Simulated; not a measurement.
# K_i (8-fold void) (+1) in a 54-atom cell of KCl (Fm-3m), part 2 of 2

Wanted: the geometry of K_i (8-fold void) at charge +1 in KCl (Fm-3m), and the states that it brings. We take a cell of 54 host atoms with 1 K put in.

Plane-wave PAW DFT, PBEsol and r2SCAN; relaxation and single points of a defect supercell at fixed charge in a uniform background.

So far: Starting point; Geometry, PBEsol.

## Step 3: Levels and charges at this geometry

Level of this step: plane-wave PAW DFT, PBEsol; single point of a charged defect supercell on the structure relaxed with PBEsol.

Defect states can disperse in a cell of this size, so the energy is taken again at a 2×2×2 shifted mesh, on the relaxed structure. This run also reports how far each state near the gap is spread.

The sampling is now a 2×2×2 shifted mesh.

Input file qp1.point/input.yaml:

```yaml
crystal:
  checkpoint: "../qp1.relax.run"
  host: checkpoint
total_charge: 1
basis:
  ecutwfc: 420
  xc_grid: 2
hamiltonian:
  xc: pbesol
kpoints:
  mp_grid: { grid: [2, 2, 2], shift: [0.5, 0.5, 0.5] }
scf:
  occupations: { method: fermi_dirac, width: 0.01 }
  max_iter: 60
output:
  forces: true
  eigenvalues: true
  charged_corrections:
    epsilon: 2.38
    static_epsilon: 5.25
    defect_position: [0.75, 0.083333, 0.75]
  eigenstates: { localisation: true }
  populations: true
  band_densities: [{ bands: [v1, v1] }, { bands: [c1, c1] }]
  write_density: true
  write_potential: true
  volumetric_format: npy
  elf: true
checkpoint:
  read: "../qp1.relax.run"
  write: "../qp1.point.run"
  compress: false
  write_wavefunctions: false
  write_every: 100000
```

On the command line:

```bash
$ dft run input.yaml --threads 4 --pin off --max-ram 14131MiB --backend cpu --events-out ev --progress --plain --runs-dir out
```

Numbers of over 12 decimals in the logs are rounded to 6 here.

What it wrote:

```text
[...]
crystal.checkpoint: the structure is that of <dir>, a `relax` run, at its step 5: its result, under pbesol at a charge of 1 e; 55 atoms read, 0 with a starting moment; crystal.structure_sha256 for this input is
[...]
Crystal: 55 atoms, lattice volume = 1642.389 Å³
Basis set: ecut = 420 eV, 32143 PW (Γ), exchange–correlation on 180×180×180 points (8 copies of the dense FFT grid, shifted against one another)
Bands: 275, of which v1, the nominal top of the filled ones, is band 220 counted from 1 (219 counted from 0)
Symmetry: 1 space group operations
[...]
k-points: 4 of 8 (time reversal used)
[...]
SCF iter   4: F=-71200.084768 eV  HF=-71200.084768 eV  |F-HF|=7.40e-8  |Δ(HF+E_count)|=   2.12e-6  Δρ=1.14e-6  dr2=3.01e-8  ethr=2.27e-11  ⟨swp⟩=18.2  Hψ=8754  notcnv=0
SCF 1 converged in 4 iterations: F = -71200.084768 eV  dr2 = 3.01e-8
[...]
SCF converged after 4 iterations
Free energy (F): -71200.084768 eV
[...]
Internal energy: -71200.084768 eV  (E = F + TS)
E sigma→0 (E₀):  -71200.084768 eV
Fermi energy:    3.752582 eV
[...]
--- Forces (eV/Å), atoms counted from 1 ---
  atom   1  K     -0.00005285    -0.00099799     0.00019984
  atom   2  Cl    -0.00050112     0.00023527    -0.00054059
  [... 2 atoms left out ...]
  atom   5  K     -0.00411363     0.00467711     0.00361027
  [... 18 atoms left out ...]
  atom  24  Cl    -0.00013343    -0.00090720    -0.00039639
  [... 11 atoms left out ...]
  atom  36  Cl    -0.00041786    -0.00107022    -0.00283655
  atom  37  K      0.00420129     0.00547996    -0.00384471
  [... 2 atoms left out ...]
  atom  40  Cl    -0.00002459     0.00028102    -0.00086404
  atom  41  K     -0.00438928    -0.00505000    -0.00485552
  atom  42  Cl    -0.00140682    -0.00018447    -0.00165993
  [... 4 atoms left out ...]
  atom  47  K      0.00365562    -0.00479922     0.00555119
  [... 6 atoms left out ...]
  atom  54  Cl    -0.00010852     0.00151079     0.00159144
  atom  55  K      0.00088873     0.00002547    -0.00022283
  max |Σ_I F_I| component: 4.00e-6 eV/Å
--- Charged-cell corrections in eV (Makov–Payne, q = +1.000 e, ε = 2.380 of the electrons, 5.250 with the ions) ---
[...]
E_corr1          = +0.740558  (monopole, q²α_M/2εL)
  F Makov-Payne    = n/a  (the rows are of the electrons' constant alone; dft place-levels tells what screens the charge)
[...]
--- Band table (eV) ---
[...]
[... further k-points left out ...]
--- Löwdin populations: 55 sites ---
  site symbol       q [e]
     0      K      8.2383
     1     Cl      7.6960
  [... 2 atoms left out ...]
     4      K      8.2214
  [... 18 atoms left out ...]
    23     Cl      7.6910
  [... 11 atoms left out ...]
    35     Cl      7.6945
    36      K      8.2215
  [... 2 atoms left out ...]
    39     Cl      7.6910
    40      K      8.2215
    41     Cl      7.6910
  [... 4 atoms left out ...]
    46      K      8.2215
  [... 6 atoms left out ...]
    53     Cl      7.6910
    54      K      8.2025
  spilling = 0.003823 (of n_electrons = 440.000000)
--- Band densities, each state counted as filled ---
  window                                       electrons  max residual (eV)  cut levels
  bands: [v1, v1]                               2.000000             3.4e-9           1
  bands: [c1, c1]                               2.000000             2.5e-4           0
```

Elapsed: 1.8 min, on 4 threads of Arm Neoverse V2, shared host; peak memory 7.3 GiB; 6.9 min of CPU time.

Under PBEsol at a 2×2×2 shifted mesh the largest force component on this structure is 0.01 eV/Å.

From eigenstates.tsv, first k-point; energies on the run's zero. The participation number counts the atoms that a state is spread over, of 55; bands count from 0.

```
spin  band  energy (eV)  occupation  participation  largest share on  share
both   214        0.993        2.00           15.7              Cl14   0.09
both   215        1.004        2.00           14.5              Cl10   0.14
both   216        1.005        2.00           14.4              Cl26   0.13
both   217        1.060        2.00           16.6               Cl2   0.10
both   218        1.121        2.00           19.2              Cl12   0.09
both   219        1.121        2.00           19.1               Cl2   0.09
both   220        6.376        0.00           51.7                K5   0.03
both   221        7.454        0.00           45.7               K41   0.05
both   222        7.616        0.00           31.2               K55   0.09
both   223        7.617        0.00           31.3               K55   0.09
both   224        7.799        0.00           50.1              Cl34   0.03
```

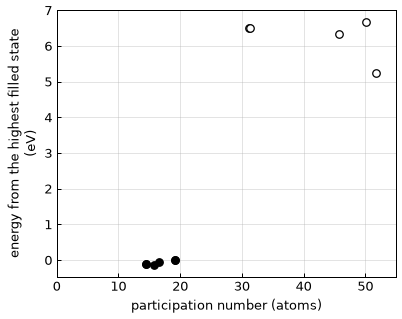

States next to the filling edge at the first k-point: energy against spread. Filled marks are occupied, open marks empty.

Under PBEsol at the first k-point of a 2×2×2 shifted mesh, the highest filled state is spread over 19 of 55 atoms, and the lowest empty one, 5.26 eV above it, is spread over 52 of 55 atoms.

Löwdin populations of the atoms near the centre, and their excess over far atoms of the same element, which can also hold differences between inequivalent host sites (the log counts sites from 0):

```
atom  distance from the centre (Å)  electrons  excess
 K55                          0.01      8.202  -0.036
Cl24                          2.80      7.691  -0.005
Cl54                          2.80      7.691  -0.005
Cl40                          2.80      7.691  -0.005
Cl42                          2.81      7.691  -0.005
 K41                          3.13      8.222  -0.016
 K37                          3.14      8.222  -0.016
  K5                          3.14      8.221  -0.017
```

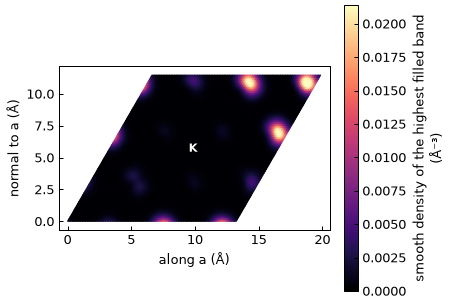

Smooth density of the highest filled band in the ac plane at fractional y = 0.083, through the centre, with atoms of K within 0.45 Å of it.

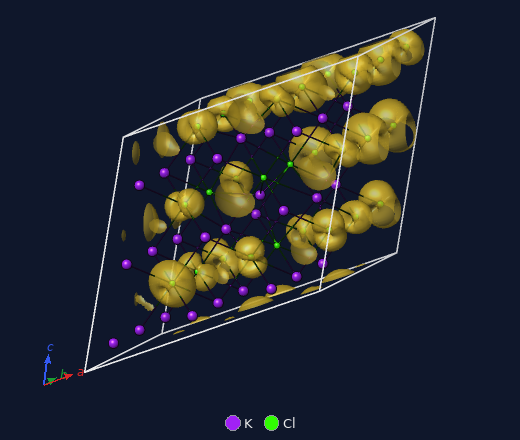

Surface of smooth density of the highest filled band = 0.0042 Å⁻³, which holds about 70 % of the integral of its size. Bonds to atoms that aren't drawn are left out.

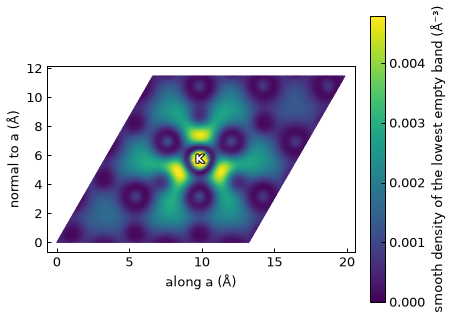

Smooth density of the lowest empty band in the ac plane at fractional y = 0.083, through the centre, with atoms of K within 0.45 Å of it.

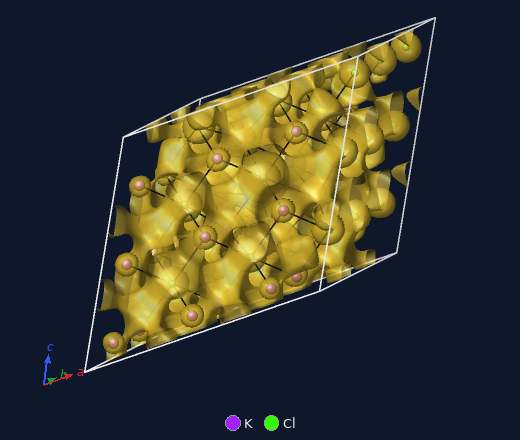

Surface of smooth density of the lowest empty band = 0.0011 Å⁻³, which holds about 70 % of the integral of its size. Bonds to atoms that aren't drawn are left out.

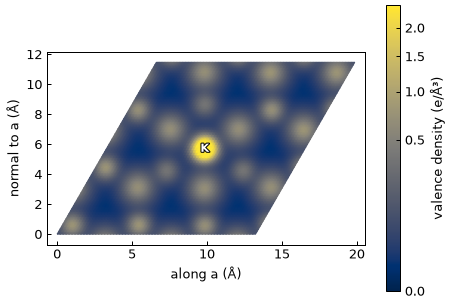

Valence density in the ac plane at fractional y = 0.083, through the centre, with atoms of K within 0.45 Å of it. It is the smooth field of the valence electrons, not physical close to the nuclei. The colour scale is stretched toward low values.

## Step 4: Single point on the relaxed structure, r2SCAN

r2SCAN on the same structure is run to see how far the result rests on the functional, though not on the errors that semilocal functionals share; the sampling changes too, to one point at (¼, ¼, ¼), so differences hold both changes.

The sampling is now one point at (¼, ¼, ¼).

Input file qp1.r2scan/input.yaml:

```yaml
crystal:
  checkpoint: "../qp1.relax.run"
  host: checkpoint
total_charge: 1
basis:
  ecutwfc: 500
  xc_grid: 2
hamiltonian:
  xc: r2scan
kpoints:
  mp_grid: { grid: [1, 1, 1], shift: [0.25, 0.25, 0.25] }
scf:
  occupations: { method: fermi_dirac, width: 0.01 }
  max_iter: 60
output:
  forces: true
  eigenvalues: true
  charged_corrections:
    epsilon: 2.38
    static_epsilon: 5.25
    defect_position: [0.75, 0.083333, 0.75]
checkpoint:
  write: "../qp1.r2scan.run"
  compress: false
  write_wavefunctions: false
  write_every: 100000
```

What it wrote:

```text
[...]
Crystal: 55 atoms, lattice volume = 1642.389 Å³
Basis set: ecut = 500 eV, 41655 PW (Γ), exchange–correlation on 200×200×200 points (8 copies of the dense FFT grid, shifted against one another)
Bands: 275, of which v1, the nominal top of the filled ones, is band 220 counted from 1 (219 counted from 0)
Symmetry: 1 space group operations
[...]
k-points: 1
[...]
SCF iter   1: F=—  HF=-72568.603947 eV  |F-HF|=—  |Δ(HF+E_count)|=         —  Δρ=3.46e-3  dr2=9.27e-2  dr2_τ=5.70e-2  ethr=1.77e-3  ⟨swp⟩=7.0  Hψ=1147  notcnv=0  defer=30
[...]
SCF iter   3: F=—  HF=-72569.124648 eV  |F-HF|=—  |Δ(HF+E_count)|=   8.91e-3  Δρ=3.67e-4  dr2=1.30e-3  dr2_τ=2.31e-4  ethr=4.91e-6  ⟨swp⟩=4.0  Hψ=423  notcnv=0  defer=31
[...]
Fermi energy:    3.807217 eV
[...]
--- Forces (eV/Å), atoms counted from 1 ---
  atom   1  K     -0.00378651    -0.00636003    -0.00348783
  atom   2  Cl    -0.00103692    -0.00256618    -0.00105804
  [... 2 atoms left out ...]
  atom   5  K      0.05257386    -0.05136511    -0.05304106
  [... 18 atoms left out ...]
  atom  24  Cl     0.03197991    -0.03304235    -0.03189586
  [... 11 atoms left out ...]
  atom  36  Cl     0.00578455     0.00505939    -0.02722177
  atom  37  K     -0.05199594    -0.05014865     0.05283981
  [... 2 atoms left out ...]
  atom  40  Cl    -0.03087011    -0.03110785     0.03076977
  atom  41  K      0.05122915     0.05035392     0.05083622
  atom  42  Cl     0.03145032     0.03259792     0.03086234
  [... 4 atoms left out ...]
  atom  47  K     -0.05261987     0.05145073    -0.05024569
  [... 6 atoms left out ...]
  atom  54  Cl    -0.03119888     0.03365033    -0.02926201
  atom  55  K      0.00094818    -0.00062268    -0.00093663
  max |Σ_I F_I| component: 1.63e-3 eV/Å
[...]
E_corr1          = +0.740558  (monopole, q²α_M/2εL)
[...]
--- Band table (eV) ---
[...]
[key lines of the parts left out:]
SCF converged after 7 iterations
Free energy (F): -72569.124712 eV
```

Elapsed: 34 s, on 4 threads; peak memory 3.5 GiB; 2.2 min of CPU time.

Under r2SCAN at one point at (¼, ¼, ¼) the largest force component on this structure is 0.05 eV/Å. Filled and empty levels lie 6.05 eV apart, against 5.25 eV under PBEsol at the same k-points.

From the caveats of place-levels on the PBEsol run of this state at a 2×2×2 shifted mesh, each cut to its opening words:

- charge +1: it parts from the run at its places by a charge that spreads by about 3.3 Å along one vector (1.9 Å or more is wide), by its potential at epsilon 2.38, taken [...]
- charge +1: its displacements don't fall off away from the defect: farther atoms stand 0.033 Å off the host's places

## Step 5: Results

```
charge                                                                 : +1
total moment                                                           : none, the run has no spin polarisation
energy gained in the first finished relaxation of this state as set up : 1.50 eV, from the start as set up
largest displacement from the places given at the start (PBEsol)       : 0.44 Å
neighbours of K55 (PBEsol)                                             : Cl 2.80, Cl 2.80, Cl 2.80, Cl 2.80, K 3.14, K 3.14, K 3.14, K 3.14 Å
highest filled state at the first k-point                              : spread over 19 of 55 atoms
lowest empty state at the first k-point                                : 5.26 eV above it, spread over 52 of 55 atoms
```

**Reading.** At charge +1 the cell relaxes by 1.50 eV from its start (a figure that depends in part on that start) in its first finished relaxation; after the last one (PBEsol) atoms stand up to 0.44 Å from the places given at the start; at the first k-point the highest filled state is spread over 19 of 55 atoms and the lowest empty one lies 5.26 eV above it. place-levels (PBEsol) holds charge +1 at 0 μB, and puts (+1/0) at 5.14 eV above the valence top, with a gap of 5.10 eV. The energy fell by 1.504 eV from the randomly displaced start; against the sites as typed, K5 ends farthest off, by 0.44 Å, once the mean shift is taken out. Against a neutral run at the same places, place-levels reads the difference in charge as wide (3.33 Å where it is widest against the cell, wide from 1.87 Å); the carrier so read can be that of either run. What this leaves open: PBEsol makes the gap too small and tends to spread out bound carriers.

[Logs are printed without paths, hosts, clocks, repeated set-up lines and the standing remarks that a program may print on its own settings, such as how far it seeks lower states.]

[Hosts, paths, dates, database ids (printed as entryN), source tags and the programs' standing remarks are cut or masked in the printed files.]

[A defect's name tells the site on which it was built; relaxed atoms can leave that site.]

[For some hosts the program warned that the k-mesh of the response run may be too coarse for force constants and the static dielectric constant; such warnings are not shown here.]
